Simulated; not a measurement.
## NiO₂: single-point calculation

- system: NiO₂ (P1, 3 atoms in the cell)
- method: DFT PBE+U+D3(BJ), scalar-relativistic, plane waves, PAW, Ueff = 6.2 eV on Ni d, no spin polarisation

The structure derives from a Materials Project entry. Figures and captions count atoms from 1; the log counts them from 0 in places.

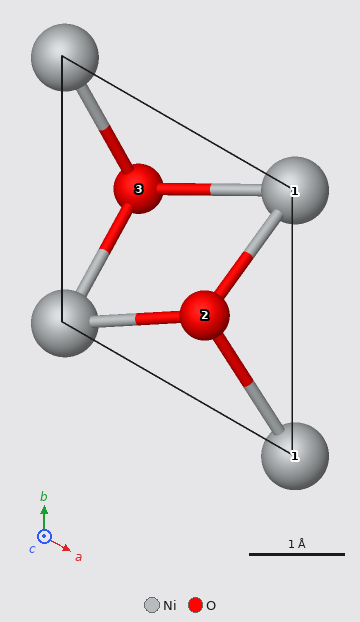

*The input geometry (ball-and-stick view of the cell of the calculation, along the c axis; atoms are numbered from 1 in the order of the input).*

Near neighbours in the crystal (not all of them lie inside the picture): Ni has 6 O at 1.76 to 2.01 Å; O has 3 Ni at 1.76 to 2.01 Å.

The input
```yaml
crystal:
  lattice:
    - [2.8075089341, 0.0, 0.0]
    - [-1.403754467, 2.4313740583, 0.0]
    - [0.0, 0.0, 4.4749811871]
  atoms:
    - { symbol: Ni, position: [0.0128161138, 0.0, 0.5] }
    - { symbol: O, position: [0.6198992287, 0.3333333333, 0.7134304273] }
    - { symbol: O, position: [0.333084002, 0.6666666667, 0.2865695727] }
basis:
  ecutwfc: 520.0
kpoints:
  mp_grid: { grid: [12, 12, 6] }
hamiltonian:
  xc: pbe
  dispersion: d3bj
  hubbard: { sites: [{ species: Ni, l: d, u_eff: 6.2 }] }
scf:
  occupations: { method: gaussian, width: 0.05 }
output:
  forces: true
  stress: true
  eigenvalues: true
  write_density: true
  write_potential: true
  elf: true
  volumetric_format: npy
```

Run on 1 thread of Intel Xeon (Sapphire Rapids), 64 GiB of memory available, shared host.

Launched with:
```bash
dft run input.yaml --threads 1 --pin off --max-ram 2048MiB --backend cpu --events-out ev --progress --plain --runs-dir out
```

Log
```
Ni: projections on atomic orbitals take those of the free atom [Ne] 3s2 3p6 3d8 4s2, of charge +0.00 (hamiltonian.pseudopotentials.projection_atoms); the dataset's partial waves leave at most 1.6e-6 of an orbital's norm unspanned inside its sphere
O: projections on atomic orbitals take those of the free atom [He] 2s2 2p4, of charge +0.00 (hamiltonian.pseudopotentials.projection_atoms); the dataset's partial waves leave at most 1.9e-8 of an orbital's norm unspanned inside its sphere
Engine: dft, x86_64-unknown-linux-gnu
Pseudopotentials: kind: paw
Pseudopotential: Ni, paw, valence charge 18, recommended cutoff 420 eV (normal), Ni.paw
Pseudopotential: O, paw, valence charge 6, recommended cutoff 420 eV (normal), O.paw
Functional definition: PBE
  parameter kappa = 0.804
  parameter beta = 0.06672455060314922
  exchange = pbe_x(kappa = kappa, mu = beta*pi^2/3)
  correlation = pbe_c(beta = beta)
Crystal: 3 atoms, lattice volume = 30.547 Å³
Basis set: ecut = 520 eV, 833 PW (Γ), exchange–correlation on 48×48×72 points (8 copies of the dense FFT grid, shifted against one another)
Bands: 19, of which v1, the nominal top of the filled ones, is band 15 counted from 1 (14 counted from 0)
Symmetry: 1 space group operations
Space group: P1 (ITA 1), of the structure as read, at distance tolerance 3.1e-5 Å
k-points: 436 of 864 (time reversal used)
Non-local potential: Ni, projectors of the file, l = 0: 3, l = 1: 2, l = 2: 3, l = 3: 1
Non-local potential: O, projectors of the file, l = 0: 2, l = 1: 2, l = 2: 1
PAW form: soft (Blöchl's): semilocal exchange-correlation on the pseudo side does not see the compensation charge
PAW one-centre angular grid: Ni, 590 points (default); XC on 64 Gauss nodes
PAW one-centre angular grid: O, 110 points (default); XC on 64 Gauss nodes
Initial density: superposition of atomic densities (chi_scale 0.1, normalization cell, long waves of neutral atoms under a Hubbard term (reshape's long-wave potential 0.16 eV rms, cloud 1.90 Å wide))
Initial wavefunctions: pseudopotential atomic-orbital guess
Functional: x = pbe(κ = 0.804, μ = 0.2195149727645171), c = pbe(β = 0.06672455060314922)
SCF iter   1: F=—  HF=-6973.938582 eV  |F-HF|=—  |Δ(HF+E_count)|=         —  Δρ=4.15e-1  dr2=4.39e1  ethr=3.10e-3  ⟨swp⟩=5.5  Hψ=35995  notcnv=0
preconditioner: auto → LDOS  [metal: Δε(μ)=0.007 eV  Ē_g=14.143 eV  σ=0.050 eV  W_gap=0.08  n_scr=8 (ndim 8)  ℏωp=31.5 eV  f_vac=0.119  D(μ)=1.63/eV (n_scr^D=22)  β→1.0]
SCF iter   2: F=—  HF=-7063.638054 eV  |F-HF|=—  |Δ(HF+E_count)|=    8.97e1  Δρ=1.63e0  dr2=5.88e2  ethr=3.10e-3  ⟨swp⟩=11.5  Hψ=43577  notcnv=0  defer=312  recentre
SCF iter   3: F=—  HF=-6968.363377 eV  |F-HF|=—  |Δ(HF+E_count)|=    9.53e1  Δρ=1.26e-1  dr2=1.90e0  ethr=3.10e-3  ⟨swp⟩=6.6  Hψ=36172  notcnv=0  defer=31
SCF iter   4: F=—  HF=-6968.720691 eV  |F-HF|=—  |Δ(HF+E_count)|=   3.57e-1  Δρ=2.70e-2  dr2=1.01e-1  ethr=3.10e-3  ⟨swp⟩=4.1  Hψ=21476  notcnv=0  defer=1
SCF iter   5: F=—  HF=-6968.925282 eV  |F-HF|=—  |Δ(HF+E_count)|=   2.05e-1  Δρ=6.66e-2  dr2=1.22e0  ethr=3.35e-4  ⟨swp⟩=4.3  Hψ=20810  notcnv=0  defer=9  recentre
SCF iter   6: F=—  HF=-6968.949233 eV  |F-HF|=—  |Δ(HF+E_count)|=   2.40e-2  Δρ=5.78e-2  dr2=1.31e0  ethr=3.35e-4  ⟨swp⟩=5.8  Hψ=19623  notcnv=0  defer=6
SCF iter   7: F=—  HF=-6968.791484 eV  |F-HF|=—  |Δ(HF+E_count)|=   1.58e-1  Δρ=4.55e-3  dr2=5.18e-3  ethr=3.35e-4  ⟨swp⟩=4.8  Hψ=19023  notcnv=0  defer=8
SCF iter   8: F=—  HF=-6968.791055 eV  |F-HF|=—  |Δ(HF+E_count)|=   4.30e-4  Δρ=3.07e-3  dr2=1.36e-3  ethr=1.73e-5  ⟨swp⟩=2.3  Hψ=14019  notcnv=0
SCF iter   9: F=—  HF=-6968.791535 eV  |F-HF|=—  |Δ(HF+E_count)|=   4.81e-4  Δρ=4.42e-4  dr2=4.97e-5  ethr=4.55e-6  ⟨swp⟩=2.1  Hψ=13761  notcnv=0
SCF iter  10: F=—  HF=-6968.791540 eV  |F-HF|=—  |Δ(HF+E_count)|=   4.96e-6  Δρ=7.80e-5  dr2=9.41e-7  ethr=1.66e-7  ⟨swp⟩=2.5  Hψ=14141  notcnv=0
SCF iter  11: F=—  HF=-6968.791541 eV  |F-HF|=—  |Δ(HF+E_count)|=   1.09e-6  Δρ=9.50e-5  dr2=2.18e-6  ethr=3.14e-9  ⟨swp⟩=2.0  Hψ=13230  notcnv=0
SCF iter  12: F=-6968.791541 eV  HF=-6968.791541 eV  |F-HF|=7.18e-8  |Δ(HF+E_count)|=   1.98e-7  Δρ=1.88e-5  dr2=9.00e-8  ethr=3.33e-10  ⟨swp⟩=9.4  Hψ=73303  notcnv=0
SCF 1 converged in 12 iterations: F = -6968.791541 eV  dr2 = 9.00e-8
  greatest PAW one-centre occupation: 1.000 electrons in one spin orbital (limit 2), on the Ni atom at site 0 (counted from 0), in its partial waves of l = 1
```

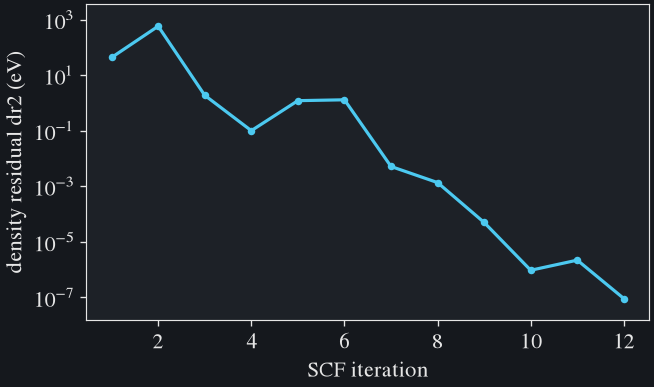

*Convergence of the self-consistent field: density residual dr2 against the SCF iteration.*

The residual falls unevenly and jumps up by a factor of two or more 3 times on the way down.

```
SCF converged after 12 iterations
Free energy (F): -6968.791541 eV
Harris-Foulkes:  -6968.791541 eV  (|F-HF|=7.18e-8)
Internal energy: -6968.791541 eV  (E = F + TS)
E sigma→0 (E₀):  -6968.791541 eV
Fermi energy:    7.813071 eV
--- Per-component energies (eV) ---
  E_band       = -505.778072
  E_kinetic    = 623.773299
  E_local      = -5853.333075  (includes V_loc(G=0)·N_el)
  E_nonlocal   = 725.157294
  E_hartree    = 2446.169954
  E_xc         = -230.765414
  E_vxc        = -295.536137  (∫ρ·V_xc dr)
  E_hubbard    = 3.178528  (on-site DFT+U / exact-exchange correction)
  E_vhub       = -19.057019  (the Hubbard potential's part of the band-sum identity)
  E_paw        = -1936.205238  (= ΣΔE_a)
  E_vpaw       = -579.148736  (= ΣTr[D̂ρ^β])
  E_aug_tail   = 0.001676  (compensation charges beyond the density's cutoff)
  E_ewald      = -2746.291202
  E_disp       = -0.477363  (pairwise vdW)
  E_smearing   = -0.000000  (= −TS)
  E_closure    = -0.000000  (closes the sum)
  Σ components = -6968.791541   (vs F -6968.791541, Δ=0.00e0)
--- Forces (eV/Å), atoms counted from 1 ---
  atom   1  Ni    -2.61713512    -0.35332431    -0.49550492
  atom   2  O      2.33731389     0.38240705     0.52407354
  atom   3  O      0.27980796    -0.02909479    -0.02871567
  max |Σ_I F_I| component: 1.47e-4 eV/Å
--- Stress (GPa, compression-positive) ---
        3.784442       4.514864      10.137577
        4.514860       1.882807       2.079971
       10.137562       2.079975       2.739241
  P = ⅓ Tr σ = 2.8022 GPa (28.022 kbar)
--- Band table (eV; the first three rows and the last of 436) ---
  k-point 0: bands = ["-96.2058", "-56.7019", "-56.5921", "-56.3732", "-11.9138", "-9.4839", "0.5504", "1.5245", "1.6053", "3.1703", "3.5722", "5.6989", "6.5936", "6.8742", "7.0854", "9.5141", "10.0177", "15.4049", "18.8478"]
  k-point 1: bands = ["-96.2058", "-56.7019", "-56.5921", "-56.3732", "-11.8773", "-9.5491", "0.6785", "1.5277", "1.6059", "3.1688", "3.5710", "5.6821", "6.5764", "6.8198", "6.9433", "9.5283", "10.0263", "15.7507", "18.7676"]
  k-point 2: bands = ["-96.2058", "-56.7019", "-56.5921", "-56.3732", "-11.7987", "-9.6837", "0.9555", "1.5336", "1.6037", "3.1662", "3.5684", "5.6286", "6.4488", "6.6240", "6.8538", "9.5580", "10.0451", "16.6049", "18.4114"]
  k-point 435: bands = ["-96.2015", "-56.7154", "-56.6383", "-56.3664", "-10.1117", "-9.8695", "-0.0298", "2.2432", "2.5734", "2.6961", "3.4517", "4.5305", "4.9577", "5.2931", "6.4355", "9.0888", "9.8752", "19.3215", "20.4298"]
Occupation matrices written to [file]
```

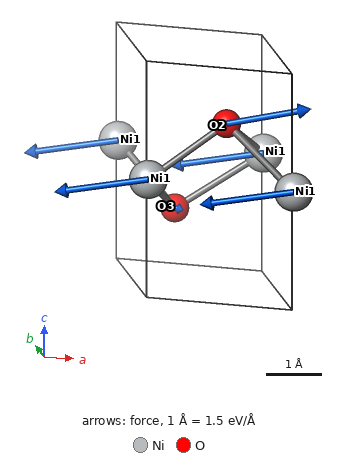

*Forces on the atoms as blue arrows (ball-and-stick view of the cell of the calculation, seen slightly off an axis; atoms are numbered from 1 in the order of the input).*

The largest act on Ni1 (2.69 eV/Å); O2 (2.43 eV/Å). The geometry is not a stationary point of this energy.

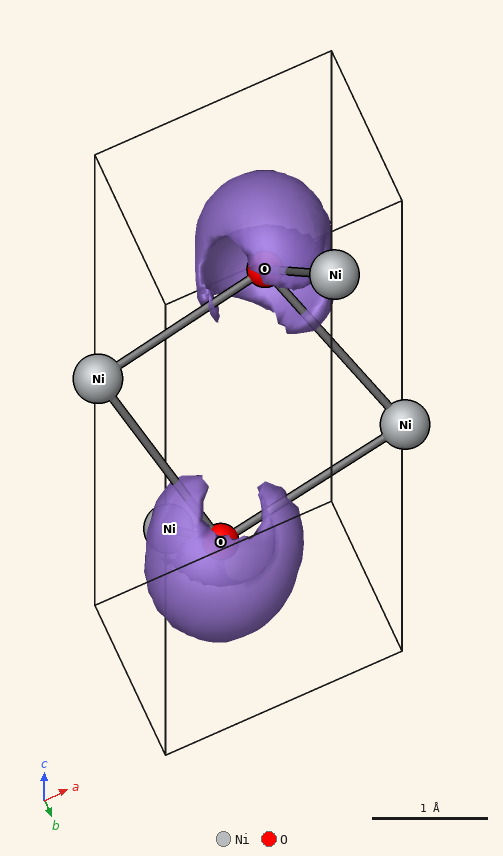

*Isosurface of the ELF at 0.8 (purple), seen at an oblique angle. Only the valence region is drawn (cores and ρ < 0.01 e/Å³ removed). Sticks mark near contacts. The outline is the cell set on symmetry axes.*

Values along the shortest contacts: Ni–O (1.76 Å): the ELF is about 0.35 at the midpoint. Ni–O (1.85 Å): the ELF is about 0.30 at the midpoint. The fields are those of the smooth PAW valence density.

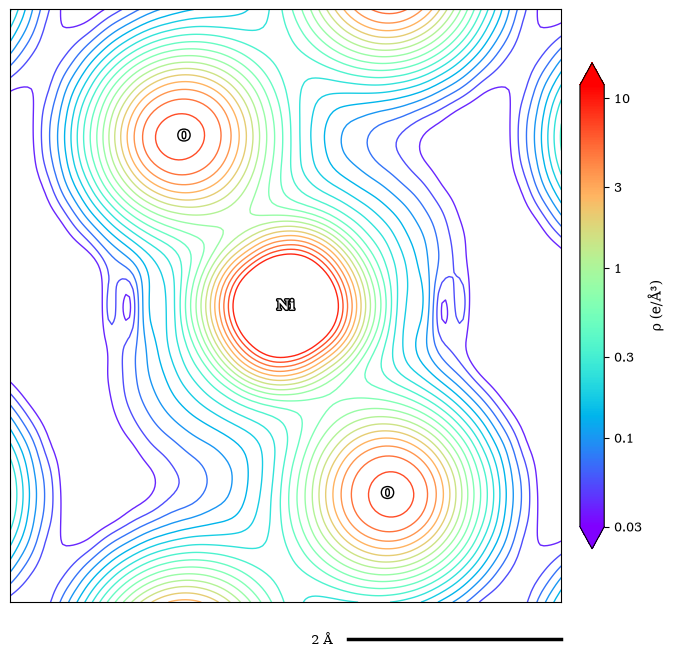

*Valence charge density (pseudo) on the (110) plane of the conventional cell.*

The plane passes through Ni and O nuclei. Ni–O (1.85 Å): the density is about 0.86 e/Å³ at the midpoint. Ni–O (2.01 Å): ρ is about 0.59 e/Å³ halfway. The density dies away to nearly zero in the voids.

Summary

| quantity | value |
| --- | --- |
| outcome | converged |
| space group (tolerance 0.01 Å) | P1 (1) |
| electrons treated | 30 |
| free energy | −6968.7915 eV |
| Fermi energy | 7.813 eV |
| gap on the k-point mesh | 1.18 eV |
| pressure | 2.80 GPa |
| largest force (length of the vector) | 2.687 eV/Å |
| wall time | 56 s |
| peak memory | 0.75 GiB |
